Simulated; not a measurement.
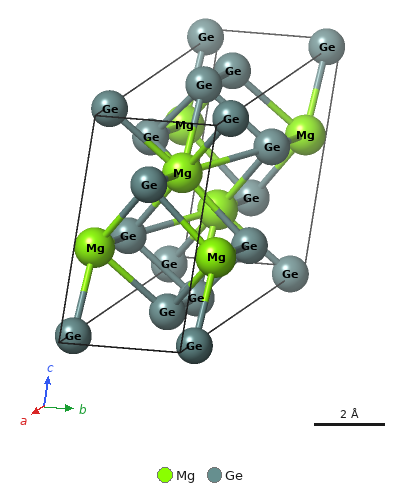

Fig. 1: The structure as given in the input (ball-and-stick view of the cell 2 times as large as that of the calculation, set on its symmetry axes, seen slightly off an axis).

**MgGe$_{2}$: single-point calculation**

System: MgGe$_{2}$ (C2/m, 6 atoms in the cell).
Method: DFT PBE, scalar-relativistic, plane waves, PAW, no spin polarisation.

The structure derives from a Materials Project entry. It belongs to a series of runs on one base structure; here: structure listed in a database for this formula (C2/m, No. 12). Figures and captions count atoms from 1; the log counts them from 0 in places.

The input
```yaml
crystal:
  lattice:
    - [5.521485, -1.849846, 0.0]
    - [5.521485, 1.849846, 0.0]
    - [-3.217625, 0.0, 6.007774]
  atoms:
    - { symbol: Mg, position: [0.184714, 0.184714, 0.650747] }
    - { symbol: Mg, position: [0.815286, 0.815286, 0.349253] }
    - { symbol: Ge, position: [0.11961, 0.11961, 0.01456] }
    - { symbol: Ge, position: [0.88039, 0.88039, 0.98544] }
    - { symbol: Ge, position: [0.470766, 0.470766, 0.706379] }
    - { symbol: Ge, position: [0.529234, 0.529234, 0.293621] }
basis:
  ecutwfc: 420
kpoints:
  mp_grid: { grid: [6, 6, 4] }
hamiltonian:
  xc: pbe
scf:
  occupations: { method: gaussian, width: 0.1 }
  lower_state_search: "off"
output:
  forces: true
  stress: true
  eigenvalues: true
```

Run as:
```bash
dft run input.yaml --threads 1 --pin off --max-ram 2560MiB --backend cpu --events-out ev --progress --plain --runs-dir out
```

Log
```
Engine: dft, x86_64-unknown-linux-gnu
Pseudopotentials: kind: paw
Pseudopotential: Mg, paw, valence charge 10, recommended cutoff 420 eV (normal), Mg.paw
Pseudopotential: Ge, paw, valence charge 14, recommended cutoff 420 eV (normal), Ge.paw
Functional definition: PBE
  parameter kappa = 0.804
  parameter beta = 0.06672455060314922
  exchange = pbe_x(kappa = kappa, mu = beta*pi^2/3)
  correlation = pbe_c(beta = beta)
Crystal: 6 atoms, lattice volume = 122.726 Å³
Basis set: ecut = 420 eV, 2379 PW (Γ), exchange–correlation on 80×80×96 points (8 copies of the dense FFT grid, shifted against one another)
Bands: 46, of which v1, the nominal top of the filled ones, is band 38 counted from 1 (37 counted from 0)
Symmetry: 4 space group operations
Space group: C2/m (ITA 12), of the structure as read, at distance tolerance 5.0e-5 Å
k-points: 47 of 144
Non-local potential: Mg, projectors of the file, l = 0: 3, l = 1: 2, l = 2: 1
Non-local potential: Ge, projectors of the file, l = 0: 2, l = 1: 2, l = 2: 3, l = 3: 1
PAW form: soft (Blöchl's): semilocal exchange-correlation on the pseudo side does not see the compensation charge
PAW one-centre angular grid: Mg, 110 points (default); XC on 64 Gauss nodes
PAW one-centre angular grid: Ge, 590 points (default); XC on 64 Gauss nodes
Initial density: superposition of atomic densities (neutral atoms: chi_scale 0, normalization atom), corrected by the library's trained network
Initial wavefunctions: pseudopotential atomic-orbital guess
Functional: x = pbe(κ = 0.804, μ = 0.2195149727645171), c = pbe(β = 0.06672455060314922)
SCF iter   1: F=—  HF=-21027.284701 eV  |F-HF|=—  |Δ(HF+E_count)|=         —  Δρ=1.75e-3  dr2=5.21e-3  ethr=1.77e-3  ⟨swp⟩=6.2  Hψ=7975  notcnv=0  defer=2
preconditioner: auto → Kerker (q_TF=auto, 2.519 Å⁻¹)  [metal: Δε(μ)=0.063 eV  Ē_g=20.806 eV  σ=0.100 eV  W_gap=0.35  n_scr=32 (ndim 8)  ℏωp=26.0 eV  f_vac=0.000  D(μ)=1.51/eV (n_scr^D=6)]
SCF iter   2: F=—  HF=-21027.282334 eV  |F-HF|=—  |Δ(HF+E_count)|=   2.37e-3  Δρ=1.16e-3  dr2=2.59e-3  ethr=6.85e-6  ⟨swp⟩=2.0  Hψ=3398  notcnv=0  defer=3
SCF iter   3: F=—  HF=-21027.282411 eV  |F-HF|=—  |Δ(HF+E_count)|=   7.69e-5  Δρ=5.63e-4  dr2=2.72e-4  ethr=3.41e-6  ⟨swp⟩=2.0  Hψ=3455  notcnv=0  defer=3
SCF iter   4: F=—  HF=-21027.282065 eV  |F-HF|=—  |Δ(HF+E_count)|=   3.46e-4  Δρ=2.35e-4  dr2=5.13e-5  ethr=3.57e-7  ⟨swp⟩=2.0  Hψ=3450  notcnv=0  defer=3
SCF iter   5: F=—  HF=-21027.282060 eV  |F-HF|=—  |Δ(HF+E_count)|=   5.05e-6  Δρ=8.41e-5  dr2=8.72e-6  ethr=6.75e-8  ⟨swp⟩=2.0  Hψ=3454  notcnv=0  defer=3
SCF iter   6: F=—  HF=-21027.282056 eV  |F-HF|=—  |Δ(HF+E_count)|=   4.55e-6  Δρ=3.34e-5  dr2=1.14e-6  ethr=1.15e-8  ⟨swp⟩=2.0  Hψ=3449  notcnv=0  defer=3
SCF iter   7: F=—  HF=-21027.282055 eV  |F-HF|=—  |Δ(HF+E_count)|=   5.18e-7  Δρ=1.27e-5  dr2=1.38e-7  ethr=1.50e-9  ⟨swp⟩=2.0  Hψ=3423  notcnv=0  defer=3
SCF iter   8: F=-21027.282055 eV  HF=-21027.282055 eV  |F-HF|=3.89e-8  |Δ(HF+E_count)|=   9.46e-8  Δρ=5.80e-6  dr2=2.60e-8  ethr=1.32e-10  ⟨swp⟩=7.8  Hψ=8512  notcnv=0
SCF 1 converged in 8 iterations: F = -21027.282055 eV  dr2 = 2.60e-8
  greatest PAW one-centre occupation: 1.000 electrons in one spin orbital (limit 2), on the Mg atom at site 1 (counted from 0), in its partial waves of l = 0
```

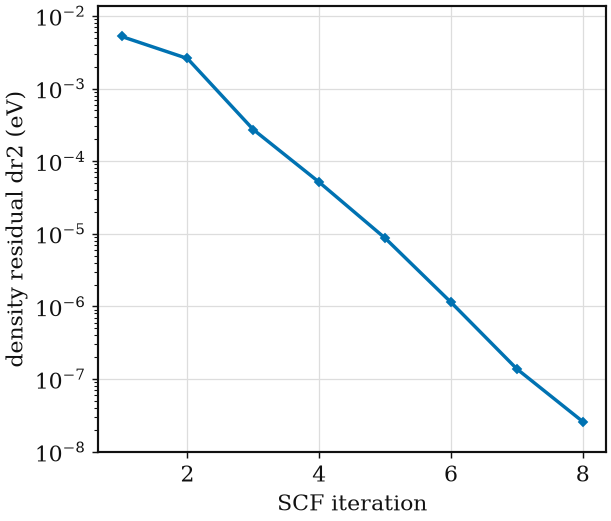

Fig. 2: Convergence of the self-consistent field: density residual dr2 against the SCF iteration. The residual falls at every step.

```
SCF converged after 8 iterations
Free energy (F): -21027.282055 eV
Harris-Foulkes:  -21027.282055 eV  (|F-HF|=3.89e-8)
Internal energy: -21027.274445 eV  (E = F + TS)
E sigma→0 (E₀):  -21027.278250 eV
Entropy (-TS):   -0.007610 eV (-1.268 meV/atom)
Fermi energy:    8.731583 eV
--- Per-component energies (eV) ---
  E_band       = -1229.790852
  E_kinetic    = 592.400353
  E_local      = -12380.839031  (includes V_loc(G=0)·N_el)
  E_nonlocal   = 1855.349736
  E_hartree    = 5163.035662
  E_xc         = -359.554136
  E_vxc        = -332.002502  (∫ρ·V_xc dr)
  E_paw        = -8654.828041  (= ΣΔE_a)
  E_vpaw       = -1290.787689  (= ΣTr[D̂ρ^β])
  E_aug_tail   = 0.001207  (compensation charges beyond the density's cutoff)
  E_ewald      = -7242.840195
  E_smearing   = -0.007610  (= −TS)
  E_closure    = 0.000000  (closes the sum)
  Σ components = -21027.282055   (vs F -21027.282055, Δ=0.00e0)
--- Forces (eV/Å), atoms counted from 1 ---
  atom   1  Mg    -0.02659145     0.00000000    -0.02867219
  atom   2  Mg     0.02659145    -0.00000000     0.02867219
  atom   3  Ge    -0.01455217    -0.00000000    -0.13242295
  atom   4  Ge     0.01455217     0.00000000     0.13242295
  atom   5  Ge     0.11755601     0.00000000    -0.06099863
  atom   6  Ge    -0.11755601     0.00000000     0.06099863
  max |Σ_I F_I| component: 2.08e-17 eV/Å
--- Stress (GPa, compression-positive) ---
       -0.315531       0.000000      -0.395801
        0.000000      -1.076532      -0.000000
       -0.395800      -0.000000      -0.000573
  P = ⅓ Tr σ = -0.4642 GPa (-4.642 kbar)
--- Band table (eV; the first three rows and the last of 47) ---
  k-point 0: bands = ["-67.5644", "-67.5642", "-34.3238", "-34.3231", "-34.3222", "-34.3213", "-34.3113", "-34.3091", "-15.7768", "-15.7713", "-15.7704", "-15.7396", "-15.7352", "-15.7317", "-15.7146", "-15.6998", "-15.6931", "-15.6852", "-15.6751", "-15.6678", "-15.6642", "-15.6588", "-15.6393", "-15.6310", "-15.6229", "-15.5989", "-15.5982", "-15.5834", "-3.2019", "0.0928", "1.3690", "2.1010", "4.0488", "5.2665", "5.6976", "8.0790", "8.9490", "9.8618", "9.8999", "11.1685", "11.3387", "11.4431", "12.2350", "12.6893", "13.5384", "14.1740"]
  k-point 1: bands = ["-67.5644", "-67.5642", "-34.3238", "-34.3230", "-34.3222", "-34.3213", "-34.3113", "-34.3091", "-15.7764", "-15.7719", "-15.7699", "-15.7386", "-15.7330", "-15.7308", "-15.7157", "-15.7038", "-15.6981", "-15.6880", "-15.6690", "-15.6654", "-15.6623", "-15.6588", "-15.6404", "-15.6310", "-15.6226", "-15.5989", "-15.5984", "-15.5840", "-3.0607", "-0.6375", "1.6502", "2.4217", "4.1262", "5.8824", "6.4110", "7.6106", "8.1450", "9.4346", "9.5466", "10.5613", "11.2451", "11.5140", "12.4798", "12.8931", "12.9883", "14.0920"]
  k-point 2: bands = ["-67.5644", "-67.5642", "-34.3237", "-34.3230", "-34.3222", "-34.3214", "-34.3113", "-34.3091", "-15.7759", "-15.7723", "-15.7697", "-15.7359", "-15.7321", "-15.7300", "-15.7174", "-15.7077", "-15.7012", "-15.6905", "-15.6634", "-15.6633", "-15.6617", "-15.6587", "-15.6417", "-15.6310", "-15.6222", "-15.5989", "-15.5988", "-15.5846", "-2.8719", "-1.1746", "1.6287", "2.6560", "4.8177", "6.1424", "7.0402", "7.4982", "8.2369", "8.4277", "9.0390", "9.2485", "11.2268", "11.4440", "12.0356", "13.7195", "13.8273", "14.0298"]
  k-point 46: bands = ["-67.5644", "-67.5643", "-34.3239", "-34.3232", "-34.3220", "-34.3212", "-34.3110", "-34.3093", "-15.7756", "-15.7731", "-15.7708", "-15.7346", "-15.7339", "-15.7309", "-15.7158", "-15.7051", "-15.7026", "-15.6906", "-15.6670", "-15.6633", "-15.6604", "-15.6493", "-15.6434", "-15.6327", "-15.6235", "-15.5989", "-15.5978", "-15.5872", "-2.5463", "-1.3271", "0.8391", "2.9554", "3.8764", "5.4418", "7.8864", "8.0794", "9.2768", "9.4511", "9.8555", "10.1019", "11.8952", "12.0034", "12.0453", "13.2173", "13.3017", "13.4258"]
```

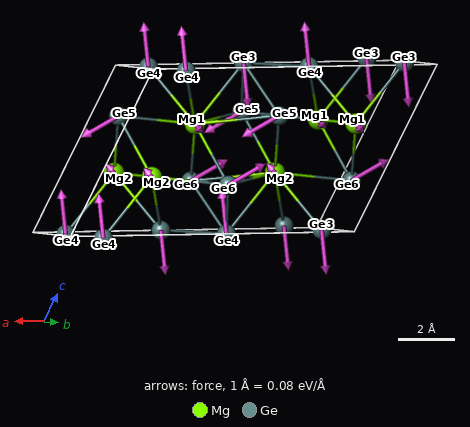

Fig. 3: Forces on the atoms as pink arrows (ball-and-stick view of the cell 2 times as large as that of the calculation, set on its symmetry axes, seen at an oblique angle; atoms are numbered from 1 in the order of the input). The largest act on all 4 Ge atoms (0.13 eV/Å). The geometry is not a stationary point of this energy.

Key numbers

| quantity | value |
| --- | --- |
| outcome | converged |
| space group (tolerance 0.01 Å) | C2/m (12) |
| electrons treated | 76 |
| free energy | −21027.2821 eV |
| Fermi energy | 8.732 eV |
| gap on the k-point mesh | none (metallic) |
| pressure | −0.46 GPa |
| largest force (length of the vector) | 0.133 eV/Å |
| hardware | 1 thread of Intel Xeon (Granite Rapids), 176 GiB of memory available, shared host |
| wall time | 12 s |
| peak memory | 0.52 GiB |
